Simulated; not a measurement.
Geometry relaxation, with input and output: HfSiO₄ (part 1 of 3)

System: HfSiO₄ (36 atoms in the cell).
Method: DFT PBEsol, scalar-relativistic, plane waves, PAW, no spin polarisation.

The structure derives from a Materials Project entry. It belongs to a series of runs on one base structure; here: the perfect supercell shaken and relaxed. Figures and captions count atoms from 1; the log counts them from 0 in places.

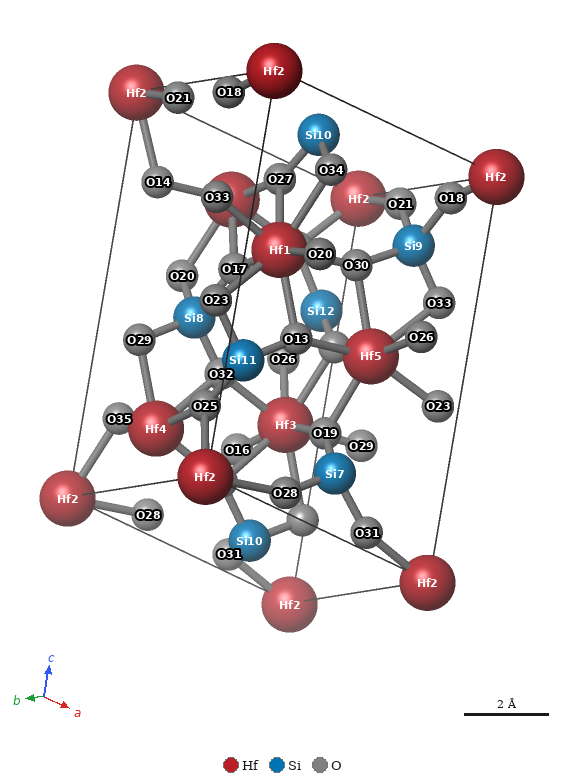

Figure 1. The starting structure (ball-and-stick view of the cell of the calculation, seen at an oblique angle; atoms are numbered from 1 in the order of the input). An atom can appear more than once, as a periodic image.

## Input
```yaml
crystal:
  lattice:
    - [0.0, -6.5820233891, 0.0]
    - [-6.5820233891, 0.0, 0.0]
    - [3.2910116945, 3.2910116945, -8.9492009149]
  atoms:
    - { symbol: Hf, position: [0.3252018463, 0.3275867298, 0.6575943009] }
    - { symbol: Hf, position: [0.9957283324, 1.0028339027, -0.0050033695] }
    - { symbol: Hf, position: [0.6616714538, 0.6628892575, 0.3321811254] }
    - { symbol: Hf, position: [0.0876217574, 0.596264332, 0.1695795937] }
    - { symbol: Hf, position: [0.7434642322, 0.2602054827, 0.5009552671] }
    - { symbol: Hf, position: [0.4259618536, 0.927572579, 0.8397602677] }
    - { symbol: Si, position: [0.580455491, 0.0882991043, 0.1602959338] }
    - { symbol: Si, position: [0.2498848388, 0.7416478929, 0.4934482167] }
    - { symbol: Si, position: [0.9248893329, 0.4053312977, 0.8287581511] }
    - { symbol: Si, position: [0.5048553309, 0.5027652579, -0.0025584973] }
    - { symbol: Si, position: [0.1617475843, 0.1655581264, 0.3340533431] }
    - { symbol: Si, position: [0.8261964675, 0.8340328507, 0.6655932143] }
    - { symbol: O, position: [0.3980684608, 0.2202571212, 0.452273857] }
    - { symbol: O, position: [0.0836037557, 0.8899216592, 0.7916512781] }
    - { symbol: O, position: [0.7410119833, 0.5573606728, 0.1123221297] }
    - { symbol: O, position: [0.6388091252, 0.9524028519, 0.2810773786] }
    - { symbol: O, position: [0.3167488785, 0.6240162035, 0.6243889939] }
    - { symbol: O, position: [0.9734546036, 0.2753078346, 0.9516832095] }
    - { symbol: O, position: [0.6446471481, 0.3261455534, 0.2888101092] }
    - { symbol: O, position: [0.309268875, 0.9925070944, 0.6253523626] }
    - { symbol: O, position: [0.9800541697, 0.6583140266, 0.9603439175] }
    - { symbol: O, position: [0.3708976975, 0.5473583269, 0.1105590029] }
    - { symbol: O, position: [0.0370492463, 0.2221559128, 0.4523130557] }
    - { symbol: O, position: [0.7133206662, 0.8998491965, 0.7968133501] }
    - { symbol: O, position: [0.107710392, 0.2987912697, 0.2151652879] }
    - { symbol: O, position: [0.7763241933, 0.9681116691, 0.5418275919] }
    - { symbol: O, position: [0.4441473836, 0.6268011684, 0.8788962337] }
    - { symbol: O, position: [0.3533948062, 0.0262178734, 0.0499943902] }
    - { symbol: O, position: [0.0099594045, 0.6940927365, 0.3734145796] }
    - { symbol: O, position: [0.6728356748, 0.3567793442, 0.7120312751] }
    - { symbol: O, position: [0.716164716, 0.0200277794, 0.0464036009] }
    - { symbol: O, position: [0.3729896281, 0.6945956528, 0.3845157423] }
    - { symbol: O, position: [0.0386132879, 0.3475936912, 0.7145645186] }
    - { symbol: O, position: [0.4393634199, 0.2488971221, 0.8810187135] }
    - { symbol: O, position: [0.1070616799, 0.9211367772, 0.2169130062] }
    - { symbol: O, position: [0.7727898401, 0.5958953508, 0.5491420233] }
basis:
  ecutwfc: 420
  xc_grid: 2
kpoints:
  mp_grid: { grid: [2, 2, 2], shift: [0.0, 0.0, 0.0] }
hamiltonian:
  xc: pbesol
scf:
  occupations: { method: gaussian, width: 0.02 }
output:
  forces: true
  stress: false
  eigenvalues: true
relax:
  adjacent_minimum: "off"
  f_tol: 0.03
  max_steps: 25
```

Machine: 8 threads of Arm Neoverse V1, 24 GiB of memory available, shared host.

Run as:
```bash
dft run input.yaml --threads 8 --pin off --max-ram 16384MiB --backend cpu --events-out ev --progress --plain --runs-dir out
```

## What the program printed
```
Engine: dft, aarch64-unknown-linux-gnu
Pseudopotentials: kind: paw
Pseudopotential: Hf, paw, valence charge 26, recommended cutoff 420 eV (normal), Hf.paw
Pseudopotential: Si, paw, valence charge 4, recommended cutoff 420 eV (normal), Si.paw
Pseudopotential: O, paw, valence charge 6, recommended cutoff 420 eV (normal), O.paw
Functional definition: PBEsol
  exchange = pbesol_x
  correlation = pbesol_c
Crystal: 36 atoms, lattice volume = 387.707 Å³
Basis set: ecut = 420 eV, 7565 PW (Γ), exchange–correlation on 90×90×144 points (8 copies of the dense FFT grid, shifted against one another)
Bands: 198, of which v1, the nominal top of the filled ones, is band 162 counted from 1 (161 counted from 0)
Symmetry: 1 space group operations
Space group: P1 (ITA 1), of the structure as read, at distance tolerance 7.3e-5 Å
k-points: 8
Non-local potential: Hf, projectors of the file, l = 0: 3, l = 1: 2, l = 2: 2, l = 3: 3
Non-local potential: Si, projectors of the file, l = 0: 2, l = 1: 2, l = 2: 2
Non-local potential: O, projectors of the file, l = 0: 2, l = 1: 2, l = 2: 1
PAW form: soft (Blöchl's): semilocal exchange-correlation on the pseudo side does not see the compensation charge
PAW frozen core: Hf, regenerated for the run's functional, and the local potential with it (the file was generated under x = pbe(κ = 0.804, μ = 0.2195149727645171), c = pbe(β = 0.06672455060314922))
PAW frozen core: Si, regenerated for the run's functional, and the local potential with it (the file was generated under x = pbe(κ = 0.804, μ = 0.2195149727645171), c = pbe(β = 0.06672455060314922))
PAW frozen core: O, regenerated for the run's functional, and the local potential with it (the file was generated under x = pbe(κ = 0.804, μ = 0.2195149727645171), c = pbe(β = 0.06672455060314922))
PAW one-centre angular grid: Hf, 590 points (default); XC on 64 Gauss nodes
PAW one-centre angular grid: Si, 110 points (default); XC on 64 Gauss nodes
PAW one-centre angular grid: O, 110 points (default); XC on 64 Gauss nodes
Initial density: superposition of atomic densities (neutral atoms: chi_scale 0, normalization atom), corrected by the library's trained network
Initial wavefunctions: pseudopotential atomic-orbital guess
Functional: x = pbesol(κ = 0.804, μ = 0.12345679012345678), c = pbesol(β = 0.046)
SCF iter   1: F=—  HF=-110830.715990 eV  |F-HF|=—  |Δ(HF+E_count)|=         —  Δρ=1.66e-2  dr2=8.89e-1  ethr=1.77e-3  ⟨swp⟩=6.4  Hψ=6260  notcnv=0  defer=43
preconditioner: auto → Resta (q_TF=auto, 2.648 Å⁻¹)  ε∞=4.6  [insulator: Δε(μ)=4.598 eV  Ē_g=17.453 eV  σ=0.020 eV  W_gap=1.00  n_scr=118 (ndim 8)  ℏωp=33.3 eV  f_vac=0.045  D(μ)=0.00/eV (n_scr^D=0)  ε∞_Penn≈4.6]
SCF iter   2: F=—  HF=-110830.476185 eV  |F-HF|=—  |Δ(HF+E_count)|=   2.40e-1  Δρ=2.44e-3  dr2=1.04e-2  ethr=2.74e-4  ⟨swp⟩=2.0  Hψ=2453  notcnv=0  defer=232
SCF iter   3: F=—  HF=-110830.476169 eV  |F-HF|=—  |Δ(HF+E_count)|=   1.63e-5  Δρ=1.28e-3  dr2=3.92e-3  ethr=3.22e-6  ⟨swp⟩=2.0  Hψ=2394  notcnv=0  defer=232
SCF iter   4: F=—  HF=-110830.477169 eV  |F-HF|=—  |Δ(HF+E_count)|=   1.00e-3  Δρ=4.98e-4  dr2=6.70e-4  ethr=1.21e-6  ⟨swp⟩=2.0  Hψ=2632  notcnv=0  defer=232
SCF iter   5: F=—  HF=-110830.476922 eV  |F-HF|=—  |Δ(HF+E_count)|=   2.47e-4  Δρ=1.16e-4  dr2=4.22e-5  ethr=2.07e-7  ⟨swp⟩=2.0  Hψ=2623  notcnv=0  defer=232
SCF iter   6: F=-110830.476937 eV  HF=-110830.476944 eV  |F-HF|=6.77e-6  |Δ(HF+E_count)|=   2.17e-5  Δρ=5.38e-5  dr2=1.01e-5  ethr=6.94e-9  ⟨swp⟩=10.8  Hψ=7291  notcnv=0
SCF 1 converged in 6 iterations: F = -110830.476937 eV  dr2 = 1.01e-5
  greatest PAW one-centre occupation: 0.999 electrons in one spin orbital (limit 2), on the Hf atom at site 2 (counted from 0), in its partial waves of l = 3
relax step   1: F+E_penalty+E_count = -110830.47693680 eV  Δ(F+E_penalty+E_count) = +0.000e0 eV  max|allowed force component| = 5.487e0 eV/Å  Δτ_max = 0.0000 Å  (6 SCF iters, dr2 threshold 2.25e-5 eV, accepted)
Initial density: handed on by an earlier stage of this run
Initial wavefunctions: those handed on with the density
iter 1 solved again at ethr=2.76e-4 eV; its pass at ethr=3.10e-3 eV (dr2=8.95e-1 eV) is discarded
SCF iter   1: F=—  HF=-110832.240809 eV  |F-HF|=—  |Δ(HF+E_count)|=         —  Δρ=1.86e-2  dr2=8.86e-1  ethr=2.76e-4  ⟨swp⟩=1.1  Hψ=5321  notcnv=0  defer=237
preconditioner: auto → Resta (q_TF=auto, 2.648 Å⁻¹)  ε∞=4.6  [insulator: Δε(μ)=5.222 eV  Ē_g=17.551 eV  σ=0.020 eV  W_gap=1.00  n_scr=118 (ndim 8)  ℏωp=33.3 eV  f_vac=0.043  D(μ)=0.00/eV (n_scr^D=0)  ε∞_Penn≈4.6]
SCF iter   2: F=—  HF=-110832.011159 eV  |F-HF|=—  |Δ(HF+E_count)|=   2.30e-1  Δρ=8.53e-3  dr2=1.54e-1  ethr=2.74e-4  ⟨swp⟩=3.4  Hψ=2688  notcnv=0  defer=237
SCF iter   3: F=—  HF=-110831.975369 eV  |F-HF|=—  |Δ(HF+E_count)|=   3.58e-2  Δρ=2.57e-3  dr2=1.50e-2  ethr=4.75e-5  ⟨swp⟩=3.4  Hψ=2705  notcnv=0  defer=237
SCF iter   4: F=—  HF=-110831.973207 eV  |F-HF|=—  |Δ(HF+E_count)|=   2.16e-3  Δρ=8.70e-4  dr2=2.06e-3  ethr=4.62e-6  ⟨swp⟩=2.4  Hψ=2648  notcnv=0  defer=234
SCF iter   5: F=—  HF=-110831.973061 eV  |F-HF|=—  |Δ(HF+E_count)|=   1.47e-4  Δρ=1.97e-4  dr2=1.72e-4  ethr=6.36e-7  ⟨swp⟩=2.0  Hψ=2342  notcnv=0  defer=234
SCF iter   6: F=—  HF=-110831.973063 eV  |F-HF|=—  |Δ(HF+E_count)|=   2.51e-6  Δρ=1.06e-4  dr2=4.53e-5  ethr=3.09e-8  ⟨swp⟩=10.5  Hψ=8436  notcnv=0
SCF iter   7: F=-110831.973051 eV  HF=-110831.973052 eV  |F-HF|=8.95e-7  |Δ(HF+E_count)|=   1.11e-5  Δρ=3.21e-5  dr2=4.46e-6  ethr=1.40e-8  ⟨swp⟩=6.0  Hψ=5625  notcnv=0
SCF 2 converged in 7 iterations: F = -110831.973051 eV  dr2 = 4.46e-6
  greatest PAW one-centre occupation: 0.999 electrons in one spin orbital (limit 2), on the Hf atom at site 1 (counted from 0), in its partial waves of l = 3
relax step   2: F+E_penalty+E_count = -110831.97305136 eV  Δ(F+E_penalty+E_count) = -1.496e0 eV  max|allowed force component| = 3.097e0 eV/Å  Δτ_max = 0.1095 Å  (7 SCF iters, dr2 threshold 1.00e-4 eV, accepted)
SCF iter   1: F=—  HF=-110832.885673 eV  |F-HF|=—  |Δ(HF+E_count)|=         —  Δρ=1.34e-2  dr2=5.14e-1  ethr=1.66e-3  ⟨swp⟩=4.0  Hψ=3380  notcnv=0  defer=241
preconditioner: auto → Resta (q_TF=auto, 2.648 Å⁻¹)  ε∞=4.6  [insulator: Δε(μ)=5.311 eV  Ē_g=17.565 eV  σ=0.020 eV  W_gap=1.00  n_scr=118 (ndim 8)  ℏωp=33.3 eV  f_vac=0.041  D(μ)=0.00/eV (n_scr^D=0)  ε∞_Penn≈4.6]
SCF iter   2: F=—  HF=-110832.748571 eV  |F-HF|=—  |Δ(HF+E_count)|=   1.37e-1  Δρ=5.93e-3  dr2=9.61e-2  ethr=1.59e-4  ⟨swp⟩=2.8  Hψ=3039  notcnv=0  defer=241
SCF iter   3: F=—  HF=-110832.723137 eV  |F-HF|=—  |Δ(HF+E_count)|=   2.54e-2  Δρ=2.11e-3  dr2=1.17e-2  ethr=2.97e-5  ⟨swp⟩=3.2  Hψ=2917  notcnv=0  defer=241
SCF iter   4: F=—  HF=-110832.721180 eV  |F-HF|=—  |Δ(HF+E_count)|=   1.96e-3  Δρ=5.87e-4  dr2=1.17e-3  ethr=3.61e-6  ⟨swp⟩=2.4  Hψ=2474  notcnv=0  defer=241
SCF iter   5: F=—  HF=-110832.721121 eV  |F-HF|=—  |Δ(HF+E_count)|=   5.86e-5  Δρ=1.44e-4  dr2=9.40e-5  ethr=3.09e-8  ⟨swp⟩=11.0  Hψ=8058  notcnv=0
SCF iter   6: F=-110832.721088 eV  HF=-110832.721138 eV  |F-HF|=4.94e-5  |Δ(HF+E_count)|=   1.66e-5  Δρ=7.94e-5  dr2=2.38e-5  ethr=2.90e-8  ⟨swp⟩=6.1  Hψ=5807  notcnv=0
SCF 3 converged in 6 iterations: F = -110832.721088 eV  dr2 = 2.38e-5
  greatest PAW one-centre occupation: 0.999 electrons in one spin orbital (limit 2), on the Hf atom at site 5 (counted from 0), in its partial waves of l = 3
relax step   3: F+E_penalty+E_count = -110832.72108814 eV  Δ(F+E_penalty+E_count) = -7.480e-1 eV  max|allowed force component| = 6.183e-2 eV/Å  Δτ_max = 0.0848 Å  (6 SCF iters, dr2 threshold 1.00e-4 eV, accepted)
iter 1 solved again at ethr=7.35e-9 eV; its pass at ethr=3.10e-3 eV (dr2=2.38e-5 eV) is discarded
SCF iter   1: F=—  HF=-110832.721321 eV  |F-HF|=—  |Δ(HF+E_count)|=         —  Δρ=7.95e-5  dr2=2.38e-5  ethr=7.35e-9  ⟨swp⟩=1.0  Hψ=3712  notcnv=0
preconditioner: auto → Resta (q_TF=auto, 2.648 Å⁻¹)  ε∞=4.6  [insulator: Δε(μ)=5.380 eV  Ē_g=17.552 eV  σ=0.020 eV  W_gap=1.00  n_scr=118 (ndim 8)  ℏωp=33.3 eV  f_vac=0.040  D(μ)=0.00/eV (n_scr^D=0)  ε∞_Penn≈4.6]
SCF iter   2: F=—  HF=-110832.721123 eV  |F-HF|=—  |Δ(HF+E_count)|=   1.99e-4  Δρ=3.79e-5  dr2=7.08e-6  ethr=7.35e-9  ⟨swp⟩=2.1  Hψ=2639  notcnv=0
SCF iter   3: F=—  HF=-110832.721122 eV  |F-HF|=—  |Δ(HF+E_count)|=   7.13e-7  Δρ=2.53e-5  dr2=3.75e-6  ethr=2.19e-9  ⟨swp⟩=2.1  Hψ=2035  notcnv=0
SCF iter   4: F=—  HF=-110832.721123 eV  |F-HF|=—  |Δ(HF+E_count)|=   1.29e-6  Δρ=1.34e-5  dr2=5.79e-7  ethr=1.16e-9  ⟨swp⟩=2.0  Hψ=1921  notcnv=0
SCF iter   5: F=-110832.721123 eV  HF=-110832.721123 eV  |F-HF|=3.62e-9  |Δ(HF+E_count)|=   6.01e-8  Δρ=2.27e-6  dr2=1.32e-8  ethr=3.09e-11  ⟨swp⟩=4.1  Hψ=6223  notcnv=0
SCF 4 converged in 5 iterations: F = -110832.721123 eV  dr2 = 1.32e-8
  greatest PAW one-centre occupation: 0.999 electrons in one spin orbital (limit 2), on the Hf atom at site 3 (counted from 0), in its partial waves of l = 3
relax step   4: F+E_penalty+E_count = -110832.72112311 eV  Δ(F+E_penalty+E_count) = -3.497e-5 eV  max|allowed force component| = 6.121e-2 eV/Å  Δτ_max = 0.0000 Å  (5 SCF iters, accepted)
SCF iter   1: F=—  HF=-110832.723047 eV  |F-HF|=—  |Δ(HF+E_count)|=         —  Δρ=5.50e-4  dr2=9.50e-4  ethr=3.65e-6  ⟨swp⟩=2.0  Hψ=3041  notcnv=0  defer=239
preconditioner: auto → Resta (q_TF=auto, 2.648 Å⁻¹)  ε∞=4.6  [insulator: Δε(μ)=5.381 eV  Ē_g=17.553 eV  σ=0.020 eV  W_gap=1.00  n_scr=118 (ndim 8)  ℏωp=33.3 eV  f_vac=0.040  D(μ)=0.00/eV (n_scr^D=0)  ε∞_Penn≈4.6]
SCF iter   2: F=—  HF=-110832.722808 eV  |F-HF|=—  |Δ(HF+E_count)|=   2.40e-4  Δρ=2.57e-4  dr2=1.97e-4  ethr=2.93e-7  ⟨swp⟩=1.0  Hψ=1824  notcnv=0  defer=239
SCF iter   3: F=—  HF=-110832.722758 eV  |F-HF|=—  |Δ(HF+E_count)|=   4.93e-5  Δρ=8.22e-5  dr2=2.25e-5  ethr=6.07e-8  ⟨swp⟩=2.0  Hψ=2591  notcnv=0  defer=239
SCF iter   4: F=—  HF=-110832.722255 eV  |F-HF|=—  |Δ(HF+E_count)|=   5.03e-4  Δρ=2.75e-5  dr2=2.68e-6  ethr=6.94e-9  ⟨swp⟩=2.0  Hψ=2413  notcnv=0  defer=239
SCF iter   5: F=—  HF=-110832.722255 eV  |F-HF|=—  |Δ(HF+E_count)|=   4.69e-7  Δρ=6.95e-6  dr2=2.30e-7  ethr=8.27e-10  ⟨swp⟩=2.0  Hψ=2300  notcnv=0  defer=239
SCF iter   6: F=-110832.722255 eV  HF=-110832.722255 eV  |F-HF|=8.79e-8  |Δ(HF+E_count)|=   1.08e-8  Δρ=3.94e-6  dr2=6.49e-8  ethr=3.09e-11  ⟨swp⟩=9.2  Hψ=6979  notcnv=0
SCF 5 converged in 6 iterations: F = -110832.722255 eV  dr2 = 6.49e-8
relax step   5: F+E_penalty+E_count = -110832.72225461 eV  Δ(F+E_penalty+E_count) = -1.132e-3 eV  max|allowed force component| = 2.426e-3 eV/Å  Δτ_max = 0.0051 Å  (6 SCF iters, accepted)
```

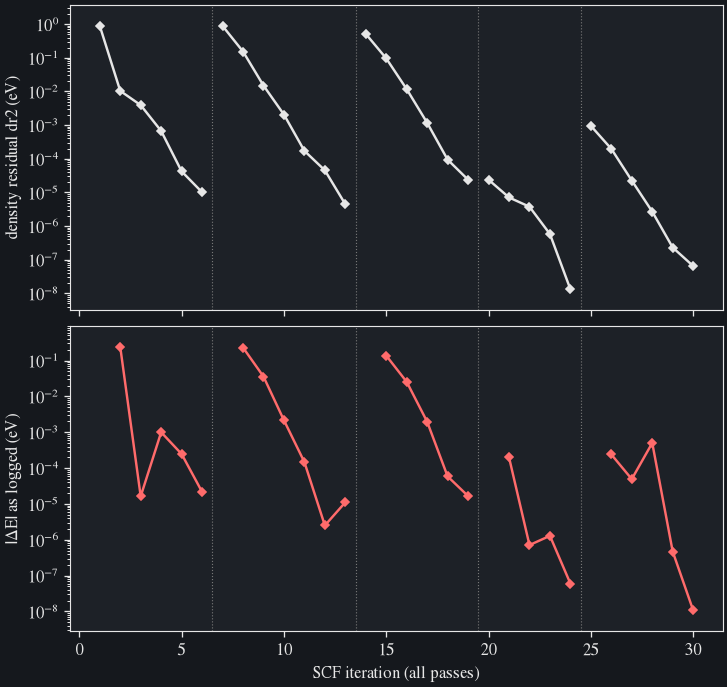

Figure 2. Convergence of the self-consistent field: density residual dr2 and size of the energy change against the SCF iteration. The dotted lines part the SCF passes of the relaxation: geometry steps, rejected trials and re-solves on a re-selected basis. The 5 passes take 5 to 7 iterations each, 30 in all.

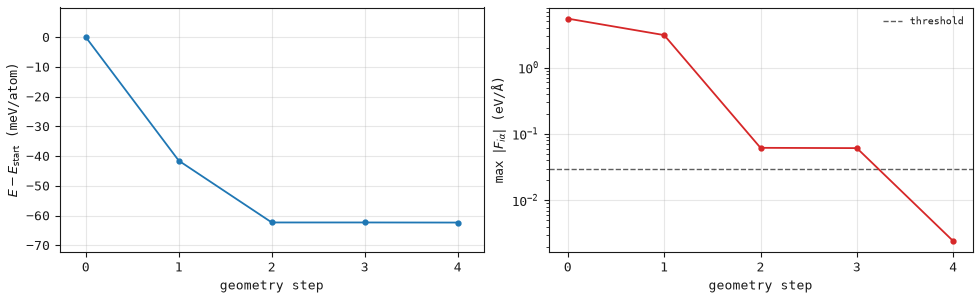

Figure 3. Progress of the relaxation, step by step (the first geometry is step 0 here and step 1 in the log).

Time and hardware: the PBEsol relaxation behind this (36 atoms in its input) took 40 s on 8 threads of Arm Neoverse V1. The machine was shared, and the program was a development build.
